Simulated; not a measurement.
BN

The calculation's input:

```
crystal:
  lattice:
    - [2.4882474826, 0.0027783522, -0.2444865124]
    - [-1.23447523, 2.160423293, 0.2445306024]
    - [-0.9249799228, -0.9087833053, 3.3134102742]
  atoms:
    - { symbol: B, position: [0.9910320786, 0.9914197637, -0.006162198] }
    - { symbol: "N", position: [0.6571169214, 0.3244642363, 0.992967198] }
kpoints:
  mp_grid: { grid: [12, 12, 12] }
  band_path:
    path:
      - [0.0, 0.0, 0.0]
      - [-0.3498629417, -0.3498629417, 0.3498356165]
      - [0.3498630428, -0.6501369572, -0.3498747688]
      - [0.5000001012, -0.4999998988, -0.500000101]
      - [0.5000001012, -0.4999998988, -1.013e-07]
      - [0.3004652528, -0.6995347472, 0.1995191629]
      - [-0.3004651517, -0.3004651517, 0.8004416844]
      - [0.0, 0.0, 0.4999999998]
      - [5.06e-08, -0.4999999494, 0.4999804237]
      - [0.315104, 0.382812, 0.023437]
      - [0.3403722225, -0.6596277775, 0.1596153101]
    npoints: 1
hamiltonian:
  xc: lda
scf:
  occupations: { method: fixed }
  n_extra_bands: 4
output:
  forces: true
  stress: true
  eigenvalues: true
  write_density: true
  write_potential: true
  elf: true
  volumetric_format: npy
```

Launched as:

```sh
dft run input.yaml --threads 2 --pin off --max-ram 2211MiB --backend cpu --events-out ev --progress --plain --runs-dir out
```

Below, planes, directions and counts refer to the conventional cell (a = 2.50 Å, b = 2.50 Å, c = 9.76 Å, α = 89.92°, β = 90.08°, γ = 120.00°).

Space group R3m; a structure from a database of computed crystals, not necessarily the ambient phase; started from the database structure prototype, which need not be the ambient phase; computed pressure about −4 GPa in this cell.

Level of theory: DFT, LDA, plane waves, PAW.

Core electrons are frozen (PAW), and the valence fields are smoothed inside the atomic spheres.

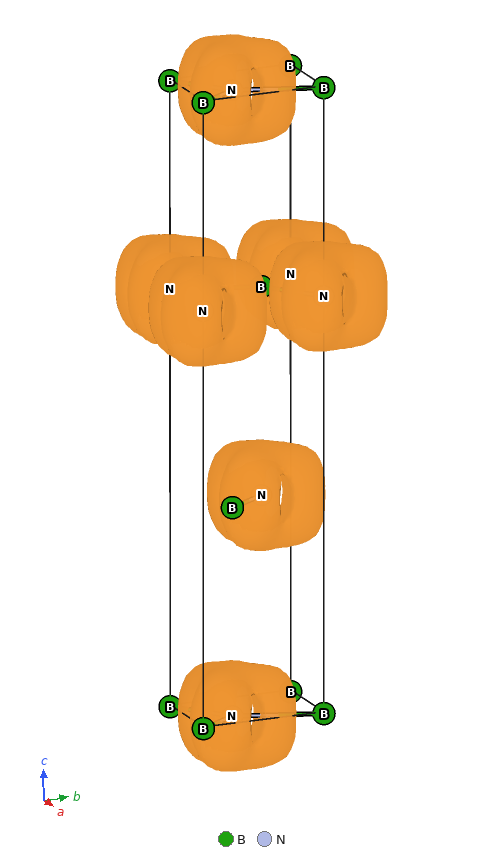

Figure 1. Isosurface of the ELF at 0.75 (orange), seen slightly off an axis. Only the valence region is drawn (cores and ρ < 0.01 e/Å³ removed). Sticks mark near contacts.

> Identify the bonds, lone pairs and shells in this picture.

At this value the surface marks out three regions on N in which the atom's valence shell and bonds are merged, counted in one cell of 6 atoms. Any copies at cell faces, edges or corners count once. Along the contacts the grid gives the following. B–N (1.44 Å): the ELF peaks at about 0.95 between the atoms: a polar covalent bond.

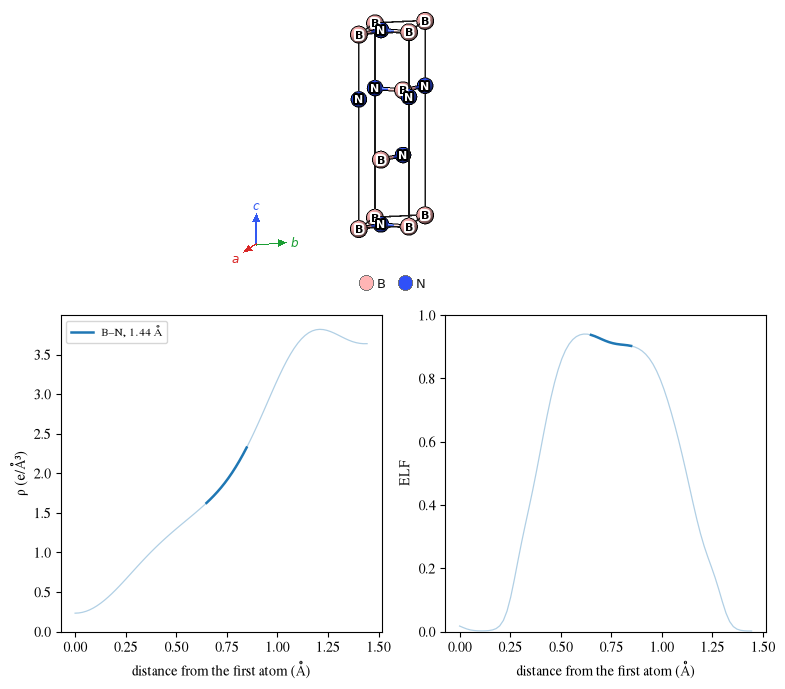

Figure 2. Valence pseudo-density and ELF along straight lines between neighbouring atoms. Thin, pale parts lie inside the atomic spheres. The structure is drawn too.

> What kind of bonding do the profiles show?

B–N (1.44 Å): the density is about 1.8 e/Å³ at the midpoint; the ELF peaks at about 0.95 between the atoms (a polar covalent bond).

> Metal or insulator at this level of theory?

It is gapped, with a Kohn–Sham gap of 3.9 eV on the k-point mesh, an upper bound to the gap of this method.

Timing: the LDA single point behind this (2 atoms in its input) took 15 s on 2 threads of Arm Neoverse N1, with a peak memory of 0.44 GiB. The host was shared, and the program was a development build.
